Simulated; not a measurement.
# Charge state 0 of H_i (bond centre, by S) in SrAl2S4 (Cccm)

Aim: the structure, spin and electronic states of H_i (bond centre, by S) in SrAl2S4 (Cccm) with charge 0. The model is a cell of 56 host atoms with 1 H put in.

Main program and level: unnamed code; plane-wave PAW DFT, PBEsol; relaxation and single points of a defect supercell.

### Step 1. The starting structure

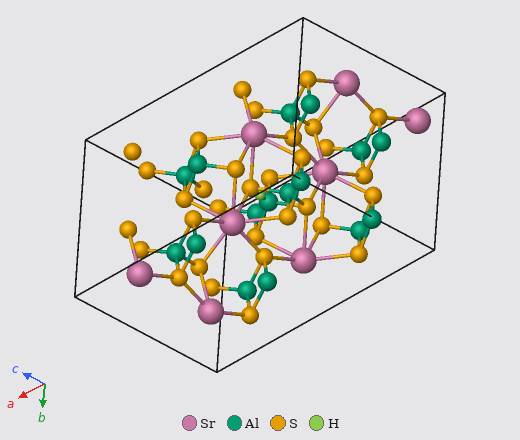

Start, viewed from a free direction; strontium pink, aluminium teal, sulfur orange, hydrogen green. Bonds to atoms that aren't drawn are left out.

The cell holds 57 atoms: 8 Sr, 16 Al, 32 S and 1 H. Its edges and angles: a = 14.695 Å, b = 11.978 Å, c = 11.937 Å, α = 75.8°, β = 52.2°, γ = 52.0°. It derives from SrAl2S4 (space group Cccm). Nearest the centre at fractional (0.352, 0.648, 0.484): H57 at 0.00 Å, Al13 at 1.10 Å, S26 at 1.14 Å, Al10 at 2.40 Å, S29 at 2.66 Å, S47 at 2.98 Å, S53 at 2.98 Å, S31 at 3.51 Å.

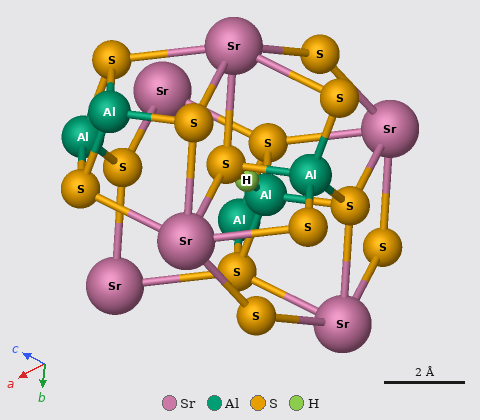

The atoms within 5 Å of the centre.

Screening for the image-charge correction: ε∞ = (5.15, 4.65, 4.64), ε0 = (9.32, 8.46, 7.92), from a response run on this crystal (DFPT, PBEsol) at that run's own cell.

The cell's shortest repeat is 11.8 Å.

The run is spin-polarised, with the moment locked to 1 μB.

### Step 2. Relaxation, PBEsol

Each atom starts 0.05 Å or so off its site in a random direction: a symmetric start keeps its symmetry, and would miss off-centre moves and Jahn–Teller distortions. Forces are taken at one point at (¼, ¼, ¼). The electron count is odd, so at least one spin is unpaired; this run locks the moment at 1 μB.

The input, q0_M1.relax/input.yaml:

```yaml
crystal:
  lattice:
    - [0.0, 10.36681709, 10.41477452]
    - [5.91708563, 0.0, 10.41477452]
    - [5.91708563, 10.36681709, 0.0]
  atoms:
    - { symbol: Sr, position: [0.375, 0.875, 0.125] }
    - { symbol: Sr, position: [0.375, 0.875, 0.625] }
    - { symbol: Sr, position: [0.875, 0.375, 0.125] }
    - { symbol: Sr, position: [0.875, 0.375, 0.625] }
    - { symbol: Sr, position: [0.125, 0.625, 0.375] }
    - { symbol: Sr, position: [0.125, 0.625, 0.875] }
    - { symbol: Sr, position: [0.625, 0.125, 0.375] }
    - { symbol: Sr, position: [0.625, 0.125, 0.875] }
    - { symbol: Al, position: [0.11860939, 0.88139061, 0.11981368] }
    - { symbol: Al, position: [0.11860939, 0.88139061, 0.61981368] }
    - { symbol: Al, position: [0.61860939, 0.38139061, 0.11981368] }
    - { symbol: Al, position: [0.61860939, 0.38139061, 0.61981368] }
    - { symbol: Al, position: [0.38139061, 0.61860939, 0.38018632] }
    - { symbol: Al, position: [0.38139061, 0.61860939, 0.88018632] }
    - { symbol: Al, position: [0.88139061, 0.11860939, 0.38018632] }
    - { symbol: Al, position: [0.88139061, 0.11860939, 0.88018632] }
    - { symbol: Al, position: [0.36981368, 0.13018632, 0.36860939] }
    - { symbol: Al, position: [0.36981368, 0.13018632, 0.86860939] }
    - { symbol: Al, position: [0.86981368, 0.63018632, 0.36860939] }
    - { symbol: Al, position: [0.86981368, 0.63018632, 0.86860939] }
    - { symbol: Al, position: [0.13018632, 0.36981368, 0.13139061] }
    - { symbol: Al, position: [0.13018632, 0.36981368, 0.63139061] }
    - { symbol: Al, position: [0.63018632, 0.86981368, 0.13139061] }
    - { symbol: Al, position: [0.63018632, 0.86981368, 0.63139061] }
    - { symbol: S, position: [0.32363615, 0.67636385, 0.09106717] }
    - { symbol: S, position: [0.32363615, 0.67636385, 0.59106717] }
    - { symbol: S, position: [0.82363615, 0.17636385, 0.09106717] }
    - { symbol: S, position: [0.82363615, 0.17636385, 0.59106717] }
    - { symbol: S, position: [0.17636385, 0.82363615, 0.40893283] }
    - { symbol: S, position: [0.17636385, 0.82363615, 0.90893283] }
    - { symbol: S, position: [0.67636385, 0.32363615, 0.40893283] }
    - { symbol: S, position: [0.67636385, 0.32363615, 0.90893283] }
    - { symbol: S, position: [0.34106717, 0.15893283, 0.07363615] }
    - { symbol: S, position: [0.34106717, 0.15893283, 0.57363615] }
    - { symbol: S, position: [0.84106717, 0.65893283, 0.07363615] }
    - { symbol: S, position: [0.84106717, 0.65893283, 0.57363615] }
    - { symbol: S, position: [0.15893283, 0.34106717, 0.42636385] }
    - { symbol: S, position: [0.15893283, 0.34106717, 0.92636385] }
    - { symbol: S, position: [0.65893283, 0.84106717, 0.42636385] }
    - { symbol: S, position: [0.65893283, 0.84106717, 0.92636385] }
    - { symbol: S, position: [0.41743096, 0.91743096, 0.33256904] }
    - { symbol: S, position: [0.41743096, 0.91743096, 0.83256904] }
    - { symbol: S, position: [0.91743096, 0.41743096, 0.33256904] }
    - { symbol: S, position: [0.91743096, 0.41743096, 0.83256904] }
    - { symbol: S, position: [0.08256904, 0.08256904, 0.16743096] }
    - { symbol: S, position: [0.08256904, 0.08256904, 0.66743096] }
    - { symbol: S, position: [0.58256904, 0.58256904, 0.16743096] }
    - { symbol: S, position: [0.58256904, 0.58256904, 0.66743096] }
    - { symbol: S, position: [0.08256904, 0.58256904, 0.16743096] }
    - { symbol: S, position: [0.08256904, 0.58256904, 0.66743096] }
    - { symbol: S, position: [0.58256904, 0.08256904, 0.16743096] }
    - { symbol: S, position: [0.58256904, 0.08256904, 0.66743096] }
    - { symbol: S, position: [0.41743096, 0.41743096, 0.33256904] }
    - { symbol: S, position: [0.41743096, 0.41743096, 0.83256904] }
    - { symbol: S, position: [0.91743096, 0.91743096, 0.33256904] }
    - { symbol: S, position: [0.91743096, 0.91743096, 0.83256904] }
  supercell: [1, 1, 1]
  defects:
    - { interstitial: { symbol: H, position: [0.351651, 0.648349, 0.484073] } }
basis:
  ecutwfc: 420
  xc_grid: 2
hamiltonian:
  xc: pbesol
kpoints:
  mp_grid: { grid: [1, 1, 1], shift: [0.25, 0.25, 0.25] }
magnetization:
  spin_polarized: true
  initial_magnetization: 1
  spin_locking: { lock_magnetization: hard }
scf:
  occupations: { method: fixed }
  max_iter: 100
output:
  forces: true
  charged_corrections: { epsilon: [5.15, 4.65, 4.64], static_epsilon: [9.32, 8.46, 7.92] }
relax:
  f_tol: 0.02
  max_steps: 80
  random_displacement: { amplitude: 0.05, seed: 6713 }
checkpoint:
  write: "../q0_M1.relax.run"
  compress: false
  write_wavefunctions: true
  write_every: 100000
```

Launch:

```sh
dft run input.yaml --threads 4 --pin off --max-ram 7536MiB --backend cpu --events-out ev --progress --plain --runs-dir out
```

Numbers of over 12 decimals in the logs are rounded to 6 here.

Log:

```text
[... repeated set-up lines and file paths are left out, and long positions are rounded to six places ...]
Engine: dft, x86_64-unknown-linux-gnu
Pseudopotentials: kind: paw
Pseudopotential: Sr, paw, valence charge 10, recommended cutoff 420 eV (normal), Sr.paw
Pseudopotential: Al, paw, valence charge 3, recommended cutoff 420 eV (normal), Al.paw
Pseudopotential: S, paw, valence charge 6, recommended cutoff 420 eV (normal), S.paw
Pseudopotential: H, paw, valence charge 1, recommended cutoff 420 eV (normal), H.paw
Functional definition: PBEsol
  exchange = pbesol_x
  correlation = pbesol_c
Crystal: 57 atoms, lattice volume = 1277.713 Å³
Basis set: ecut = 420 eV, 24919 PW (Γ), exchange–correlation on 200×162×160 points (8 copies of the dense FFT grid, shifted against one another)
Bands: 218, of which v1, the nominal top of the filled ones, is band 161 counted from 1 (160 counted from 0)
Symmetry: 1 space group operations
k-points: 1
Non-local potential: Sr, projectors of the file, l = 0: 3, l = 1: 2, l = 2: 2
Non-local potential: Al, projectors of the file, l = 0: 2, l = 1: 2, l = 2: 1
Non-local potential: S, projectors of the file, l = 0: 2, l = 1: 2, l = 2: 2
Non-local potential: H, projectors of the file, l = 0: 2, l = 1: 1
PAW form: soft (Blöchl's): semilocal exchange-correlation on the pseudo side does not see the compensation charge
PAW frozen core: Sr, regenerated for the run's functional, and the local potential with it (the file was generated under x = pbe(κ = 0.804, μ = 0.219515), c = pbe(β = 0.066725))
PAW frozen core: Al, regenerated for the run's functional, and the local potential with it (the file was generated under x = pbe(κ = 0.804, μ = 0.219515), c = pbe(β = 0.066725))
PAW frozen core: S, regenerated for the run's functional, and the local potential with it (the file was generated under x = pbe(κ = 0.804, μ = 0.219515), c = pbe(β = 0.066725))
PAW one-centre angular grid: Sr, 110 points (default); XC on 64 Gauss nodes
PAW one-centre angular grid: Al, 110 points (default); XC on 64 Gauss nodes
PAW one-centre angular grid: S, 110 points (default); XC on 64 Gauss nodes
PAW one-centre angular grid: H, 110 points (default); XC on 64 Gauss nodes
Initial density: superposition of atomic densities (chi_scale 0.1, normalization cell, long waves kept (reshape's long-wave potential 0.02 eV rms))
Starting moments: Σ|m| = 1 μB on 57 of 57 sites
Initial wavefunctions: pseudopotential atomic-orbital guess
Functional: x = pbesol(κ = 0.804, μ = 0.123457), c = pbesol(β = 0.046)
SCF iter   1: F=—  HF=-64748.143818 eV  |F-HF|=—  |Δ(HF+E_count)|=         —  Δρ=1.99e-2 (↑1.98e-2 ↓1.99e-2)  dr2=3.09e1  dr2_m=2.27e-2  M=1.000 μB ∫|m|=1.003 μB  β_m=0.30  ethr=3.10e-3  ⟨swp⟩=8.0  Hψ=1536  notcnv=0  defer=104
preconditioner: auto → Resta (q_TF=auto, 2.167 Å⁻¹)  ε∞=3.9  [insulator: Δε(μ)=0.044 eV  Ē_g=9.674 eV  n_scr=192 (ndim 8)  ℏωp=16.6 eV  f_vac=0.000  ε∞_Penn≈3.9]
spin=Collinear: Resta preconditioning applied to the charge; magnetization (m = ρ↑ − ρ↓) channel mixes plain (no charge-response kernel on spin).
SCF iter   2: F=—  HF=-64742.243853 eV  |F-HF|=—  |Δ(HF+E_count)|=    5.90e0  Δρ=1.41e-2 (↑1.41e-2 ↓1.41e-2)  dr2=1.57e1  dr2_m=2.45e-2  M=1.000 μB ∫|m|=1.007 μB  β_m=0.65  ethr=3.10e-3  ⟨swp⟩=4.5  Hψ=784  notcnv=0  defer=107
SCF iter   3: F=—  HF=-64736.358968 eV  |F-HF|=—  |Δ(HF+E_count)|=    5.88e0  Δρ=2.52e-3 (↑2.52e-3 ↓2.29e-3)  dr2=4.35e-1  dr2_m=2.70e-3  M=1.000 μB ∫|m|=1.054 μB  β_m=0.73  ethr=3.10e-3  ⟨swp⟩=5.0  Hψ=698  notcnv=0  defer=104
SCF iter   4: F=—  HF=-64736.361747 eV  |F-HF|=—  |Δ(HF+E_count)|=   2.78e-3  Δρ=9.86e-4 (↑9.86e-4 ↓9.02e-4)  dr2=6.45e-2  dr2_m=4.45e-4  M=1.000 μB ∫|m|=1.065 μB  β_m=0.80  ethr=1.36e-4  ⟨swp⟩=4.0  Hψ=697  notcnv=0  defer=111
SCF iter   5: F=—  HF=-64736.382060 eV  |F-HF|=—  |Δ(HF+E_count)|=   2.03e-2  Δρ=2.61e-4 (↑2.61e-4 ↓2.34e-4)  dr2=7.04e-3  dr2_m=3.28e-5  M=1.000 μB ∫|m|=1.064 μB  β_m=0.89  ethr=2.01e-5  ⟨swp⟩=4.0  Hψ=626  notcnv=0  defer=111
SCF iter   6: F=—  HF=-64736.391131 eV  |F-HF|=—  |Δ(HF+E_count)|=   9.07e-3  Δρ=1.06e-4 (↑1.06e-4 ↓9.94e-5)  dr2=1.64e-3  dr2_m=2.37e-6  M=1.000 μB ∫|m|=1.064 μB  β_m=0.95  ethr=2.19e-6  ⟨swp⟩=4.0  Hψ=638  notcnv=0  defer=111
SCF iter   7: F=—  HF=-64736.393875 eV  |F-HF|=—  |Δ(HF+E_count)|=   2.74e-3  Δρ=4.04e-5 (↑4.04e-5 ↓3.81e-5)  dr2=2.07e-4  dr2_m=2.94e-7  M=1.000 μB ∫|m|=1.064 μB  β_m=0.96  ethr=5.12e-7  ⟨swp⟩=3.5  Hψ=638  notcnv=0  defer=111
SCF iter   8: F=—  HF=-64736.394197 eV  |F-HF|=—  |Δ(HF+E_count)|=   3.22e-4  Δρ=1.39e-5 (↑1.39e-5 ↓1.33e-5)  dr2=1.92e-5  dr2_m=6.12e-8  M=1.000 μB ∫|m|=1.064 μB  β_m=0.98  ethr=6.45e-8  ⟨swp⟩=2.5  Hψ=613  notcnv=0  defer=111
SCF iter   9: F=-64736.394231 eV  HF=-64736.394231 eV  |F-HF|=8.04e-8  |Δ(HF+E_count)|=   3.36e-5  Δρ=4.68e-6 (↑4.68e-6 ↓4.41e-6)  dr2=2.13e-6  dr2_m=6.93e-9  M=1.000 μB ∫|m|=1.064 μB  ethr=3.12e-9  ⟨swp⟩=5.0  Hψ=1393  notcnv=0
SCF 1 converged in 9 iterations: F = -64736.394231 eV  dr2 = 2.13e-6
  greatest PAW one-centre occupation: 0.986 electrons in one spin orbital (limit 2), on the Sr atom at site 3 (counted from 0), in its partial waves of l = 0
relax step   1: F+E_penalty+E_count = -64736.39423058 eV  Δ(F+E_penalty+E_count) = +0.000e0 eV  max|allowed force component| = 1.281e1 eV/Å  Δτ_max = 0.0000 Å  (9 SCF iters, dr2 threshold 1.00e-5 eV, accepted)
[... the SCF cycles and remarks between the steps are left out from here to the last step ...]
relax step   2: F+E_penalty+E_count = -64739.93536091 eV  Δ(F+E_penalty+E_count) = -3.541e0 eV  max|allowed force component| = 6.583e0 eV/Å  Δτ_max = 0.1937 Å  (6 SCF iters, dr2 threshold 1.00e-4 eV, accepted)
relax step   3: F+E_penalty+E_count = -64741.91254855 eV  Δ(F+E_penalty+E_count) = -1.977e0 eV  max|allowed force component| = 2.524e0 eV/Å  Δτ_max = 0.1947 Å  (5 SCF iters, dr2 threshold 1.00e-4 eV, accepted)
relax step   4: F+E_penalty+E_count = -64742.65872132 eV  Δ(F+E_penalty+E_count) = -7.462e-1 eV  max|allowed force component| = 5.048e-1 eV/Å  Δτ_max = 0.1961 Å  (5 SCF iters, dr2 threshold 1.00e-4 eV, accepted)
relax step   5: F+E_penalty+E_count = -64742.79118499 eV  Δ(F+E_penalty+E_count) = -1.325e-1 eV  max|allowed force component| = 2.909e-1 eV/Å  Δτ_max = 0.2000 Å  (5 SCF iters, dr2 threshold 1.59e-5 eV, accepted)
relax step   6: F+E_penalty+E_count = -64742.85532748 eV  Δ(F+E_penalty+E_count) = -6.414e-2 eV  max|allowed force component| = 2.710e-1 eV/Å  Δτ_max = 0.1949 Å  (6 SCF iters, dr2 threshold 5.29e-6 eV, accepted)
relax step   7: F+E_penalty+E_count = -64742.86743267 eV  Δ(F+E_penalty+E_count) = -1.211e-2 eV  max|allowed force component| = 2.152e-1 eV/Å  Δτ_max = 0.2000 Å  (6 SCF iters, dr2 threshold 2.44e-5 eV, accepted)
relax step   8: F+E_penalty+E_count = -64742.87407177 eV  Δ(F+E_penalty+E_count) = -6.639e-3 eV  max|allowed force component| = 9.139e-2 eV/Å  Δτ_max = 0.0411 Å  (4 SCF iters, dr2 threshold 2.92e-5 eV, accepted)
relax step   9: F+E_penalty+E_count = -64742.87596571 eV  Δ(F+E_penalty+E_count) = -1.894e-3 eV  max|allowed force component| = 1.713e-2 eV/Å  Δτ_max = 0.0297 Å  (5 SCF iters, dr2 threshold 1.51e-6 eV, accepted)
iter 1 solved again at ethr=3.98e-11 eV; its pass at ethr=3.10e-3 eV (dr2=1.28e-7 eV) is discarded
SCF iter   1: F=—  HF=-64742.875966 eV  |F-HF|=—  |Δ(HF+E_count)|=         —  Δρ=1.44e-6 (↑1.44e-6 ↓1.38e-6)  dr2=1.28e-7  dr2_m=3.84e-9  M=1.000 μB ∫|m|=1.060 μB  β_m=0.30  ethr=3.98e-11  ⟨swp⟩=1.0  Hψ=1004  notcnv=0  defer=101
iter 2 did not close the SCF: its close was put off for a magnetic moment that had not settled (scf_convergence_deferred on its scf_iter line)
SCF iter   2: F=-64742.875966 eV  HF=-64742.875966 eV  |F-HF|=1.13e-7  |Δ(HF+E_count)|=   5.53e-8  Δρ=1.08e-6 (↑1.08e-6 ↓1.05e-6)  dr2=7.80e-8  dr2_m=2.26e-9  M=1.000 μB ∫|m|=1.060 μB  β_m=0.65  ethr=3.12e-11  ⟨swp⟩=2.0  Hψ=1119  notcnv=0
SCF iter   3: F=-64742.875966 eV  HF=-64742.875966 eV  |F-HF|=1.21e-8  |Δ(HF+E_count)|=   1.29e-7  Δρ=1.98e-7 (↑1.96e-7 ↓1.98e-7)  dr2=4.93e-9  dr2_m=1.07e-11  M=1.000 μB ∫|m|=1.060 μB  ethr=2.43e-11  ⟨swp⟩=2.0  Hψ=1285  notcnv=0
SCF 10 converged in 3 iterations: F = -64742.875966 eV  dr2 = 4.93e-9
relax step  10: F+E_penalty+E_count = -64742.87596575 eV  Δ(F+E_penalty+E_count) = -4.639e-8 eV  max|allowed force component| = 1.711e-2 eV/Å  Δτ_max = 0.0000 Å  (3 SCF iters, accepted)
NSCF: frozen V_eff on 1 k-points
the band table was solved once a step of the walk had ended and its energy, with any forces and stress, was formed, with the checks that follow a solve (2428 applications of the Hamiltonian). They found nothing against the state; [...]
SCF converged after 3 iterations
Magnetization: 1.0000 μB (161.0000 up, 160.0000 down)
Absolute magnetization: 1.0613 μB (∫|ρ↑−ρ↓|, with the PAW one-centre terms)
Spin contamination: 0.0018 ħ² per cell (⟨S²⟩ above its minimum at these occupations)
Per-site moments (μB) at R_I (Å): [(0.000760945, 1.261772), (0.00299015, 1.217256), (0.000213146, 1.256976), [... 54 left out ...]
Free energy (F): -64742.875966 eV
Harris-Foulkes:  -64742.875966 eV  (|F-HF|=1.21e-8)
Internal energy: -64742.875966 eV  (E = F + TS)
E sigma→0 (E₀):  -64742.875966 eV
Fermi energy:    6.296787 (↑ 6.296787, ↓ 4.342112) eV
--- Per-component energies (eV) ---
  E_band       = -979.343491
  E_kinetic    = 5801.667108
  E_local      = -10307.016231  (includes V_loc(G=0)·N_el)
  E_nonlocal   = 2705.468944
  E_hartree    = 2985.196945
  E_xc         = -5112.024157
  E_vxc        = -4596.685742  (∫ρ·V_xc dr)
  E_paw        = -47128.315278  (= ΣΔE_a)
  E_vpaw       = -553.169674  (= ΣTr[D̂ρ^β])
  E_aug_tail   = -0.001097  (compensation charges beyond the density's cutoff)
  E_ewald      = -13691.215580
  E_core_change = 3.363381  (= ΣΔE_core)
  E_smearing   = -0.000000  (= −TS)
  E_closure    = 0.000000  (closes the sum)
  Σ components = -64742.875966   (vs F -64742.875966, Δ=0.00e0)
--- Forces (eV/Å), atoms counted from 1 ---
  atom   1  Sr    -0.00551310     0.00098647     0.00071579
  atom   2  Sr    -0.00254806     0.00166280    -0.00031131
  [... 7 atoms left out ...]
  atom  10  Al    -0.00505101     0.00510650    -0.00213252
  [... 2 atoms left out ...]
  atom  13  Al    -0.01710941    -0.00762614    -0.00135058
  [... 12 atoms left out ...]
  atom  26  S      0.01440782     0.00506560    -0.00235798
  [... 2 atoms left out ...]
  atom  29  S      0.00786077    -0.00527412     0.00111626
  [... 1 atom left out ...]
  atom  31  S      0.00168528     0.00763977     0.00036959
  [... 9 atoms left out ...]
  atom  41  S      0.00303980    -0.00035588     0.00369735
  [... 5 atoms left out ...]
  atom  47  S      0.00674328     0.00063422     0.00189480
  [... 2 atoms left out ...]
  atom  50  S      0.00223601     0.00070735    -0.00834562
  [... 2 atoms left out ...]
  atom  53  S      0.00470965     0.00138257     0.00410497
  [... 3 atoms left out ...]
  atom  57  H     -0.01018681     0.00276411     0.00554993
  max |Σ_I F_I| component: 3.15e-5 eV/Å
--- Band table (eV) ---
  k-point 0 ↑: bands = ["-29.0892", "-29.0884", "-29.0435", "-29.0428", [... 210 left out ...] "10.7719", "10.8196", "10.8461", "10.8971"]
  k-point 0 ↓: bands = ["-29.0890", "-29.0882", "-29.0430", "-29.0424", [... 210 left out ...] "10.7865", "10.8288", "10.8618", "10.9030"]
--- Relaxed structure (10 steps of the walk, 10 accepted, 0 SCFs on fresh bases) ---
  F+E_penalty+E_count = -64742.87596575 eV   max|allowed force component| = 1.711e-2 eV/Å
  atoms:
    - { symbol: Sr, position: [0.373204, 0.879152, 0.125288] }
    - { symbol: Sr, position: [0.369253, 0.884815, 0.633881] }
    [... 7 atoms left out ...]
    - { symbol: Al, position: [0.121402, 0.878596, 0.624104] }
    [... 2 atoms left out ...]
    - { symbol: Al, position: [0.394492, 0.606245, 0.350148] }
    [... 12 atoms left out ...]
    - { symbol: S, position: [0.305251, 0.694769, 0.633785] }
    [... 2 atoms left out ...]
    - { symbol: S, position: [0.181753, 0.818704, 0.412386] }
    [... 1 atom left out ...]
    - { symbol: S, position: [0.670479, 0.329868, 0.411559] }
    [... 9 atoms left out ...]
    - { symbol: S, position: [0.416634, 0.916533, 0.334264] }
    [... 5 atoms left out ...]
    - { symbol: S, position: [0.591198, 0.578781, 0.141421] }
    [... 2 atoms left out ...]
    - { symbol: S, position: [0.084789, 0.582772, 0.666729] }
    [... 2 atoms left out ...]
    - { symbol: S, position: [0.421224, 0.409663, 0.312241] }
    [... 3 atoms left out ...]
    - { symbol: H, position: [0.424116, 0.577084, 0.472887] }
```

Wall time 93 s (4 threads of Intel Xeon 6975P-C (Granite Rapids), shared host); peak memory 3.2 GiB; 5.9 min of CPU time.

The steps of the relaxation:

| step | energy less that of the first step (eV) | largest force component (eV/Å) |
| --- | --- | --- |
| 1 | 0.0000 | 12.8143 |
| 2 | -3.5411 | 6.5832 |
| 3 | -5.5183 | 2.5241 |
| 4 | -6.2645 | 0.5048 |
| 5 | -6.3970 | 0.2909 |
| 6 | -6.4611 | 0.2710 |
| 7 | -6.4732 | 0.2152 |
| 8 | -6.4798 | 0.0914 |
| 9 | -6.4817 | 0.0171 |
| 10 | -6.4817 | 0.0171 |

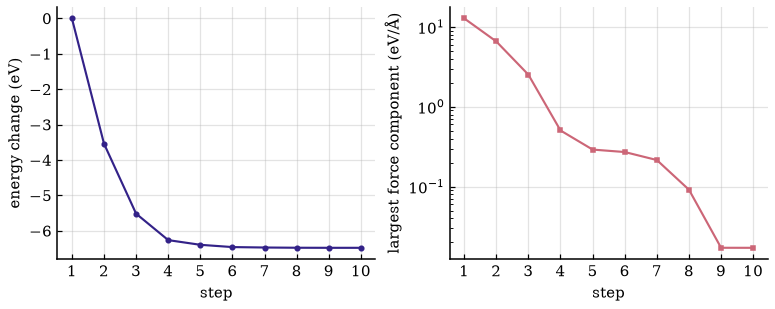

Energy and largest force along the relaxation.

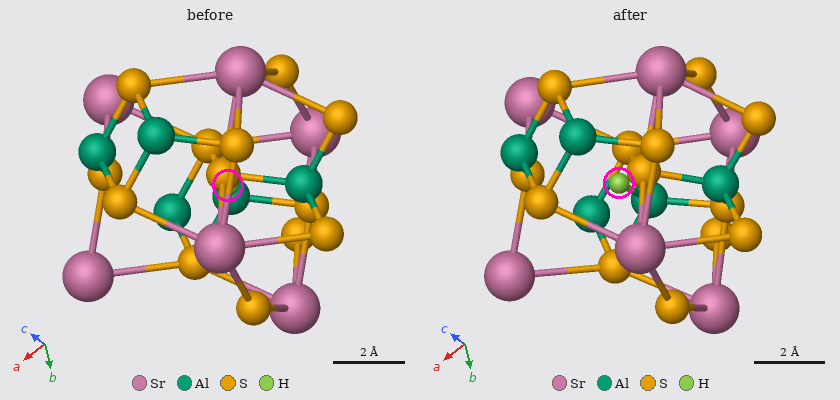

Before and after: the atoms that start within 5 Å of the centre. H57, which moves most, is ringed if it is among them.

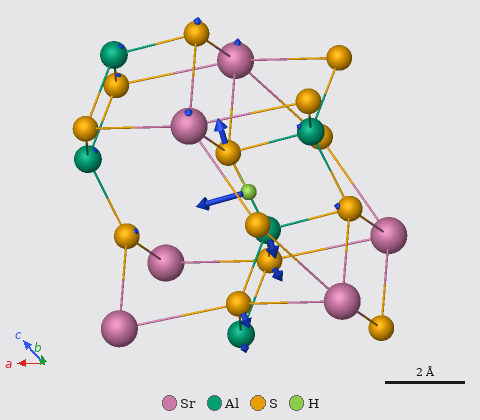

Displacements in the relaxation from the typed sites near the centre, exaggerated, the mean shift taken out; the longest in the cell stands for 0.80 Å.

The atoms that moved most (Å, from the sites as typed, ahead of the random displacement, the mean shift of all atoms taken out):

```
atom      dx      dy      dz  length
 H57  -0.495   0.631   0.009   0.802
 S26   0.355   0.248  -0.003   0.433
Al13  -0.258  -0.180   0.004   0.314
 S47  -0.183  -0.185   0.047   0.264
 S53  -0.173  -0.176  -0.045   0.251
Al11  -0.119  -0.076  -0.002   0.141
 S30   0.114   0.027   0.001   0.117
 Sr2   0.104   0.028   0.039   0.114
```

The largest force component ends at 0.0171 eV/Å, within the tolerance of 0.02 eV/Å. The energy fell by 6.48 eV, counted from the randomly displaced start.

Neighbours of H57 at the end:

| atom | distance (Å) |
| --- | --- |
| Al13 | 1.674 |
| S26 | 1.705 |
| S31 | 2.648 |
| Al10 | 3.105 |
| S53 | 3.129 |
| S47 | 3.131 |
| S29 | 3.318 |
| Al12 | 3.534 |

(Continued in part 2 of 2.)

[Logs are printed without paths, hosts, clocks, repeated set-up lines and the standing remarks that a program may print on its own settings, such as how far it seeks lower states.]

[Hosts, paths, dates, database ids (printed as entryN), source tags and the programs' standing remarks are cut or masked in the printed files.]

[A defect's name tells the site on which it was built; relaxed atoms can leave that site.]

[For some hosts the program warned that the k-mesh of the response run may be too coarse for force constants and the static dielectric constant; such warnings are not shown here.]
